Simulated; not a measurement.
## Cost against accuracy in the optics of Ba2HN

Aim: to see which settings the spectrum of Ba2HN depends on, and what each costs.

Method: DFT, PBEsol, plane-wave PAW, default files, scalar-relativistic, independent-particle optical response without local fields.

## 1. The structure

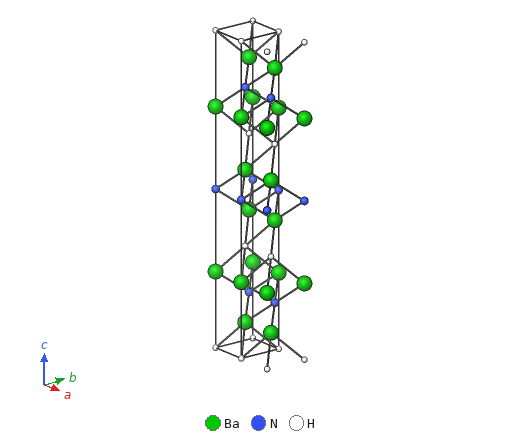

Start, viewed slightly off an axis; barium green, nitrogen blue, hydrogen white. 2×1×1 cells are drawn. This picture shows the conventional cell, with its axes. Bonds to atoms that aren't drawn are left out. Some periodic images of atoms are drawn too.

## 2. Spectrum

With the density converged, the vertical transitions are summed over the zone.

Input file input.yaml:

```yaml
crystal:
  lattice:
    - [2.013, 1.1622060919, 6.831]
    - [-2.013, 1.1622060919, 6.831]
    - [0.0, -2.3244121838, 6.831]
  atoms:
    - { symbol: Ba, position: [0.75996, 0.75996, 0.75996] }
    - { symbol: Ba, position: [0.24004, 0.24004, 0.24004] }
    - { symbol: "N", position: [0.5, 0.5, 0.5] }
    - { symbol: H, position: [0.0, 0.0, 0.0] }
kpoints:
  mp_grid: { grid: [7, 7, 7] }
scf:
  occupations: { method: fixed }
hamiltonian:
  xc: pbesol
  pseudopotentials: { kind: paw }
output:
  optics:
    e_range: [0, 14]
    de: 0.05
    sigma: 0.1
    nscf_kmesh: { grid: [8, 8, 8] }
    bands: { spectra_wanted_up_to: 14 }
```

Started as:

```
$ dft run input.yaml --threads 4 --pin off --max-ram 8192MiB --backend cpu --events-out ev --progress --plain --runs-dir out
```

Numbers of over 12 decimals in the logs are rounded to 6 here.

The log of the run:

```text
[...]
Crystal: 4 atoms, lattice volume = 95.888 Å³
Basis set: ecut = 420 eV, 1895 PW (Γ), FFT grids on a1−a3, a2−a3, a3
Bands: 17, of which v1, the nominal top of the filled ones, is band 13 counted from 1 (12 counted from 0)
[...]
Space group: R-3m (ITA 166), of the structure as read, at distance tolerance 4.6e-5 Å
k-points: 44 of 343
[...]
preconditioner: auto → Resta (q_TF=auto, 2.195 Å⁻¹)  ε∞=3.7  [insulator: Δε(μ)=0.993 eV  Ē_g=10.766 eV  n_scr=22 (ndim 8)  ℏωp=17.8 eV  f_vac=0.000  ε∞_Penn≈3.7]
[...]
SCF 1 converged in 10 iterations: F = -12121.629769 eV  dr2 = 5.18e-13
[...]
SCF converged after 10 iterations
Free energy (F): -12121.629769 eV
[...]
Fermi energy:    7.579657 eV
[...]
(head of the table of spectra)
# eps_inf(xx yy zz) = 7.557685 7.557685 7.578936
# eps_inf_bands = all
# eps_inf_summed_bands(xx yy zz) = 7.527754 7.527754 7.549006
# eps_inf_completed(xx yy zz) = 7.557685 7.557685 7.578936
# k_sum = mesh_cells
# eps2_relative_error = 0.0030
# eps_inf_relative_error = 0.0038
# f_sum_n_eff(xx yy zz) = 23.373044 23.373044 23.390299 of n_electrons = 26.000000
# f_sum_n_eff_momentum_only(xx yy zz) = 21.208380 21.208380 21.195287
# n_bands = 56
# n_bands_set_by = photon_energy
# valid_up_to_ev = 20.910086
# evaluated_top_ev = 50.750000
# all_electron_strengths = true
# band_completion = completed
# lanczos_steps = 7
# wanted_up_to_ev = 14.000000
# change_inside_cells = 0.0004 (estimated)
```

The job ended after 2.2 min (4 threads of Intel Xeon at 2.50GHz (Skylake/Cascade Lake), shared host; peak memory 1.5 GiB).

Read-outs, printed or worked out from the files:

```
electronic dielectric constant ε∞, mean over x, y and z (by symmetry where fewer were run)                                                          : 7.565
absorption onset, first axis (α over 10⁴ cm⁻¹, or the direct gap if that lies higher)                                                               : 1.316 eV
main peak of Im epsilon, first axis                                                                                                                 : 3.042 eV
centre of weight of the strongest loss peak in the window                                                                                           : 10.37 eV
photocurrent from vertical transitions in a film 500 nm thick on a perfect mirror (two passes), AM1.5G, no front reflection, all carriers collected : 34.67 mA/cm²
least direct gap on the mesh                                                                                                                        : 1.316 eV
bands summed                                                                                                                                        : 56
spectra valid up to                                                                                                                                 : 20.91 eV
program's estimate of the k-sum error in Im epsilon                                                                                                 : 0.3 %
electrons in the f-sum                                                                                                                              : 23.37
```

The Im ε has structure finer than the step of the table below, so its rows give means over 0.5 eV, whole bins alone (the curve runs from 0 to 14 eV). Peaks (eV: height): E ∥ x or y 2.30: 7.91, 3.05: 7.97, 3.80: 6.51, 4.70: 7.52, 13.60: 3.26; E ∥ z 2.30: 14.8, 3.15: 8.29, 5.55: 5.79.

Im ε against photon energy; means over each step:

```
photon energy (eV)  E ∥ x or y   E ∥ z
               0.5           0       0
               1.0      0.0158  0.0224
               1.5        1.53   0.941
               2.0        4.70    5.02
               2.5        7.24    10.9
               3.0        7.19    7.06
               3.5        5.87    5.08
               4.0        5.09    2.71
               4.5        5.85    2.91
               5.0        5.85    3.75
               5.5        4.76    5.29
               6.0        3.96    5.33
               6.5        3.10    5.00
               7.0        3.24    5.10
               7.5        3.24    4.36
               8.0        2.63    2.46
               8.5        1.83    1.25
               9.0        1.54    1.22
               9.5        2.04    1.55
              10.0        1.32   0.962
              10.5       0.750   0.397
              11.0       0.533   0.394
              11.5       0.694   0.472
              12.0       0.908   0.603
              12.5       0.587   0.648
              13.0       0.995   0.762
              13.5        3.05    1.95
```

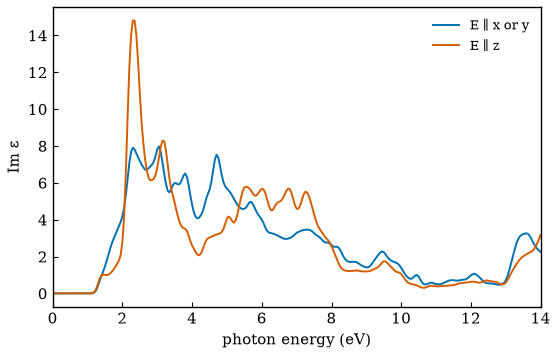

Im ε, plotted against photon energy.

## 3. Scissors of 0.4 eV

A scissors shift moves all empty bands up rigidly, as a cheap stand-in for the quasiparticle correction.

Changes to input.yaml since step 2:

```diff
@@ -22,2 +22,3 @@
     sigma: 0.1
+    scissors: 0.4
     nscf_kmesh: { grid: [8, 8, 8] }
```

The log of the run:

```text
[...]
Crystal: 4 atoms, lattice volume = 95.888 Å³
Basis set: ecut = 420 eV, 1895 PW (Γ), FFT grids on a1−a3, a2−a3, a3
Bands: 17, of which v1, the nominal top of the filled ones, is band 13 counted from 1 (12 counted from 0)
[...]
k-points: 44 of 343
[...]
SCF 1 converged in 10 iterations: F = -12121.629769 eV  dr2 = 5.18e-13
[...]
SCF converged after 10 iterations
Free energy (F): -12121.629769 eV
[...]
Fermi energy:    7.579657 eV
[...]
(head of the table of spectra)
# eps_inf(xx yy zz) = 6.908441 6.908441 6.919822
# eps_inf_bands = all
# eps_inf_summed_bands(xx yy zz) = 6.874390 6.874390 6.886732
# eps_inf_completed(xx yy zz) = 6.908441 6.908441 6.919822
# k_sum = mesh_cells
# eps2_relative_error = 0.0031
# eps_inf_relative_error = 0.0038
# f_sum_n_eff(xx yy zz) = 23.158198 23.158198 23.223574 of n_electrons = 26.000000
# f_sum_n_eff_momentum_only(xx yy zz) = 21.040484 21.040484 21.071220
# n_bands = 54
# n_bands_set_by = photon_energy
# valid_up_to_ev = 20.244212
# evaluated_top_ev = 51.000000
# all_electron_strengths = true
# band_completion = completed
# lanczos_steps = 8
# wanted_up_to_ev = 14.000000
# change_inside_cells = 0.0004 (estimated)
```

Run time: 2.1 min. Hardware: 4 threads; peak memory 1.5 GiB.

This step gave:

| Quantity | Value |
| --- | --- |
| electronic dielectric constant ε∞, mean over x, y and z (by symmetry where fewer were run) | 6.912 |
| absorption onset, first axis (α over 10⁴ cm⁻¹, or the direct gap if that lies higher) | 1.716 eV |
| main peak of Im epsilon, first axis | 3.442 eV |
| centre of weight of the strongest loss peak in the window | 10.79 eV |
| photocurrent from vertical transitions in a film 500 nm thick on a perfect mirror (two passes), AM1.5G, no front reflection, all carriers collected | 21.60 mA/cm² |
| least direct gap on the mesh | 1.716 eV |
| bands summed | 54 |
| spectra valid up to | 20.24 eV |
| program's estimate of the k-sum error in Im epsilon | 0.31 % |
| electrons in the f-sum | 23.16 |

The Im ε, E ∥ x or y has structure finer than the step of the table below, so its rows give means over 1 eV, whole bins alone (the curve runs from 0 to 14 eV). Peaks (eV: height): base run 2.3: 7.91, 3.0: 7.97, 3.8: 6.51, 4.7: 7.52, 13.6: 3.26; scissors of 0.4 eV 2.7: 7.91, 3.5: 7.97, 4.2: 6.51, 5.1: 7.52.

The runs together, line E ∥ x or y. Im ε, E ∥ x or y against photon energy; means over each step:

```
photon energy (eV)  base run  scissors of 0.4 eV
                 1     0.212              4.1e-5
                 2      4.82                2.13
                 3      6.73                7.19
                 4      5.28                5.88
                 5      5.79                5.69
                 6      3.98                4.63
                 7      3.22                3.16
                 8      2.57                3.08
                 9      1.73                1.81
                10      1.37                1.79
                11     0.587               0.697
                12     0.795               0.735
                13      1.36               0.668
```

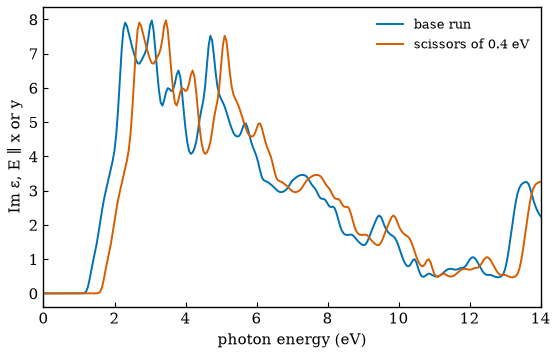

Im ε, E ∥ x or y, plotted against photon energy.

ε∞ goes from 7.56 to 6.91, the least direct gap goes from 1.32 to 1.72 eV, the onset goes from 1.32 to 1.72 eV and the main peak goes from 3.04 to 3.44 eV, at about the same cost.

## 4. Scissors of 0.8 eV

Changes to input.yaml since step 3:

```diff
@@ -22,3 +22,3 @@
     sigma: 0.1
-    scissors: 0.4
+    scissors: 0.8
     nscf_kmesh: { grid: [8, 8, 8] }
```

The log of the run:

```text
[...]
Crystal: 4 atoms, lattice volume = 95.888 Å³
Basis set: ecut = 420 eV, 1895 PW (Γ), FFT grids on a1−a3, a2−a3, a3
Bands: 17, of which v1, the nominal top of the filled ones, is band 13 counted from 1 (12 counted from 0)
[...]
k-points: 44 of 343
[...]
SCF 1 converged in 10 iterations: F = -12121.629769 eV  dr2 = 5.18e-13
[...]
SCF converged after 10 iterations
Free energy (F): -12121.629769 eV
[...]
Fermi energy:    7.579657 eV
[...]
(head of the table of spectra)
# eps_inf(xx yy zz) = 6.400875 6.400875 6.404692
# eps_inf_bands = all
# eps_inf_summed_bands(xx yy zz) = 6.347476 6.347476 6.350549
# eps_inf_completed(xx yy zz) = 6.400875 6.400875 6.404692
# k_sum = mesh_cells
# eps2_relative_error = 0.0033
# eps_inf_relative_error = 0.0038
# f_sum_n_eff(xx yy zz) = 22.431557 22.431557 22.434904 of n_electrons = 26.000000
# f_sum_n_eff_momentum_only(xx yy zz) = 20.474375 20.474375 20.469963
# n_bands = 49
# n_bands_set_by = photon_energy
# valid_up_to_ev = 17.377416
# evaluated_top_ev = 47.900000
# all_electron_strengths = true
# band_completion = completed
# lanczos_steps = 10
# wanted_up_to_ev = 14.000000
# change_inside_cells = 0.0011 (estimated)
```

Elapsed: 2.1 min, on 4 threads; peak memory 1.4 GiB; 8.1 min of CPU time.

This step gave:

```
electronic dielectric constant ε∞, mean over x, y and z (by symmetry where fewer were run)                                                          : 6.402
absorption onset, first axis (α over 10⁴ cm⁻¹, or the direct gap if that lies higher)                                                               : 2.116 eV
main peak of Im epsilon, first axis                                                                                                                 : 3.842 eV
centre of weight of the strongest loss peak in the window                                                                                           : 11.21 eV
photocurrent from vertical transitions in a film 500 nm thick on a perfect mirror (two passes), AM1.5G, no front reflection, all carriers collected : 12.01 mA/cm²
least direct gap on the mesh                                                                                                                        : 2.116 eV
bands summed                                                                                                                                        : 49
spectra valid up to                                                                                                                                 : 17.38 eV
program's estimate of the k-sum error in Im epsilon                                                                                                 : 0.33 %
electrons in the f-sum                                                                                                                              : 22.43
```

The Im ε, E ∥ x or y has structure finer than the step of the table below, so its rows give means over 0.5 eV, whole bins alone (the curve runs from 0 to 14 eV). Peaks (eV: height): base run 2.30: 7.91, 3.05: 7.97, 3.80: 6.51, 4.70: 7.52, 13.60: 3.26; scissors of 0.8 eV 3.10: 7.91, 3.85: 7.97, 4.60: 6.51, 5.50: 7.52.

The runs together, line E ∥ x or y. Im ε, E ∥ x or y against photon energy; means over each step:

```
photon energy (eV)  base run  scissors of 0.8 eV
               0.5         0                   0
               1.0    0.0158                   0
               1.5      1.53                   0
               2.0      4.70               0.291
               2.5      7.24                2.63
               3.0      7.19                6.42
               3.5      5.87                6.97
               4.0      5.09                6.64
               4.5      5.85                6.06
               5.0      5.85                4.54
               5.5      4.76                6.54
               6.0      3.96                5.14
               6.5      3.10                4.64
               7.0      3.24                3.47
               7.5      3.24                3.03
               8.0      2.63                3.39
               8.5      1.83                2.98
               9.0      1.54                2.32
               9.5      2.04                1.64
              10.0      1.32                1.76
              10.5     0.750                1.86
              11.0     0.533                1.01
              11.5     0.694               0.618
              12.0     0.908               0.581
              12.5     0.587               0.740
              13.0     0.995               0.867
              13.5      3.05               0.511
```

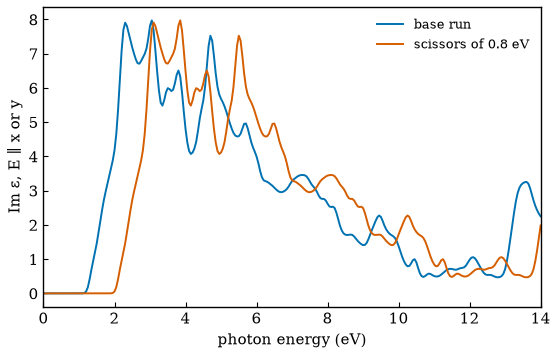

Im ε, E ∥ x or y against photon energy.

ε∞ goes from 7.56 to 6.40, the least direct gap goes from 1.32 to 2.12 eV, the onset goes from 1.32 to 2.12 eV and the main peak goes from 3.04 to 3.84 eV, at about the same cost.

## 5. Scissors of 1.2 eV

Changes to input.yaml since step 4:

```diff
@@ -22,3 +22,3 @@
     sigma: 0.1
-    scissors: 0.8
+    scissors: 1.2
     nscf_kmesh: { grid: [8, 8, 8] }
```

The log of the run:

```text
[...]
Crystal: 4 atoms, lattice volume = 95.888 Å³
Basis set: ecut = 420 eV, 1895 PW (Γ), FFT grids on a1−a3, a2−a3, a3
Bands: 17, of which v1, the nominal top of the filled ones, is band 13 counted from 1 (12 counted from 0)
[...]
k-points: 44 of 343
[...]
SCF 1 converged in 10 iterations: F = -12121.629769 eV  dr2 = 5.18e-13
[...]
SCF converged after 10 iterations
Free energy (F): -12121.629769 eV
[...]
Fermi energy:    7.579657 eV
[...]
(head of the table of spectra)
# eps_inf(xx yy zz) = 5.987692 5.987692 5.986929
# eps_inf_bands = all
# eps_inf_summed_bands(xx yy zz) = 5.960756 5.960756 5.959413
# eps_inf_completed(xx yy zz) = 5.987692 5.987692 5.986929
# k_sum = mesh_cells
# eps2_relative_error = 0.0029
# eps_inf_relative_error = 0.0038
# f_sum_n_eff(xx yy zz) = 23.481911 23.481911 23.465617 of n_electrons = 26.000000
# f_sum_n_eff_momentum_only(xx yy zz) = 21.289160 21.289160 21.251864
# n_bands = 57
# n_bands_set_by = photon_energy
# valid_up_to_ev = 22.475962
# evaluated_top_ev = 52.550000
# all_electron_strengths = true
# band_completion = completed
# lanczos_steps = 7
# wanted_up_to_ev = 14.000000
# change_inside_cells = 0.0003 (estimated)
```

Run time: 2.1 min. Hardware: 4 threads; peak memory 1.5 GiB.

This step gave:

* electronic dielectric constant ε∞, mean over x, y and z (by symmetry where fewer were run): 5.987
* absorption onset, first axis (α over 10⁴ cm⁻¹, or the direct gap if that lies higher): 2.516 eV
* main peak of Im epsilon, first axis: 4.242 eV
* photocurrent from vertical transitions in a film 500 nm thick on a perfect mirror (two passes), AM1.5G, no front reflection, all carriers collected: 5.943 mA/cm²
* least direct gap on the mesh: 2.516 eV
* bands summed: 57
* spectra valid up to: 22.48 eV
* program's estimate of the k-sum error in Im epsilon: 0.29 %
* electrons in the f-sum: 23.48

The Im ε, E ∥ x or y has structure finer than the step of the table below, so its rows give means over 1 eV, whole bins alone (the curve runs from 0 to 14 eV). Peaks (eV: height): base run 2.3: 7.91, 3.0: 7.97, 3.8: 6.51, 4.7: 7.52, 13.6: 3.26; scissors of 1.2 eV 3.5: 7.91, 4.2: 7.97, 5.0: 6.51, 5.9: 7.52.

The runs together, line E ∥ x or y. Table of Im ε, E ∥ x or y by photon energy; means over each step:

```
photon energy (eV)  base run  scissors of 1.2 eV
                 1     0.212                   0
                 2      4.82              0.0229
                 3      6.73                3.49
                 4      5.28                7.11
                 5      5.79                5.41
                 6      3.98                5.88
                 7      3.22                4.27
                 8      2.57                3.18
                 9      1.73                2.88
                10      1.37                1.67
                11     0.587                1.62
                12     0.795               0.633
                13      1.36               0.810
```

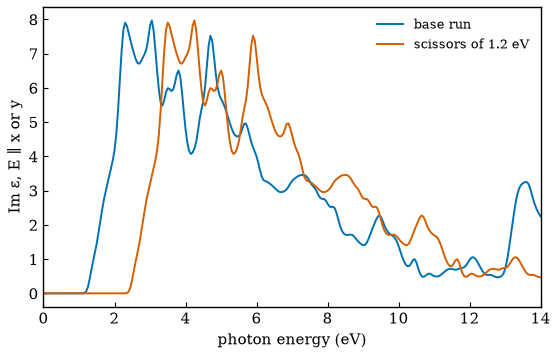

Im ε, E ∥ x or y against photon energy.

ε∞ goes from 7.56 to 5.99, the least direct gap goes from 1.32 to 2.52 eV, the onset goes from 1.32 to 2.52 eV and the main peak goes from 3.04 to 4.24 eV, at about the same cost.

(Part 1 of 2 ends here.)

[Logs are printed without paths, hosts, clocks, repeated set-up lines and the standing remarks that a program may print on its own settings, such as how far it seeks lower states.]

[Hosts, paths, dates, database ids (printed as entryN), source tags and the programs' standing remarks are cut or masked in the printed files.]
